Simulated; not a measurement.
# How the atoms sit in CsBr

CsBr in the cubic space group Pm3̄m, a = 4.139 Å. The picture shows the structure after relaxing cell and atoms with LDA.

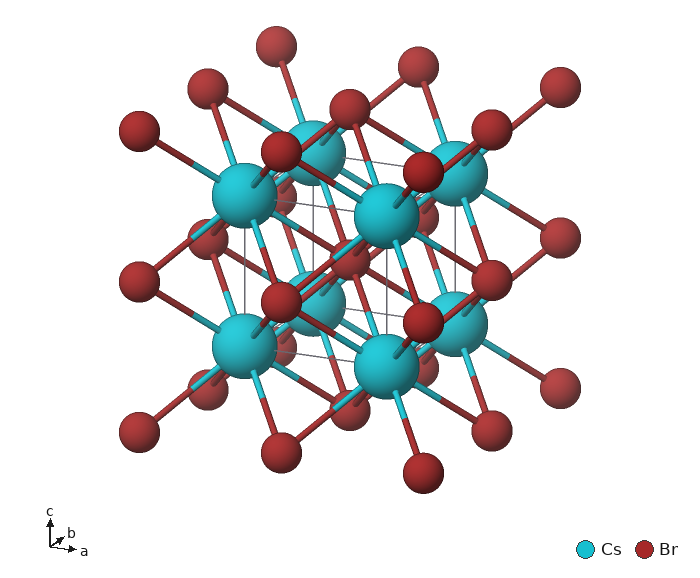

Atoms beyond the cell are drawn where they complete the neighbours of those inside.

Each Cs has eight Br neighbours, 3.58 Å away, at the corners of a regular cube. The CsBr₈ cubes share faces, edges and corners with one another. Each Br is bound to eight Cs. The bonds link all atoms into one three-dimensional net.

With 1 formula unit in a cell of 70.9 Å³ the density is 4.98 g/cm³.

Run time: 0.79 s on 4 threads of Arm Neoverse V2, shared host (cell relaxation, LDA, CsBr, 2 atoms, k-mesh 6×6×6, cutoff 420 eV).
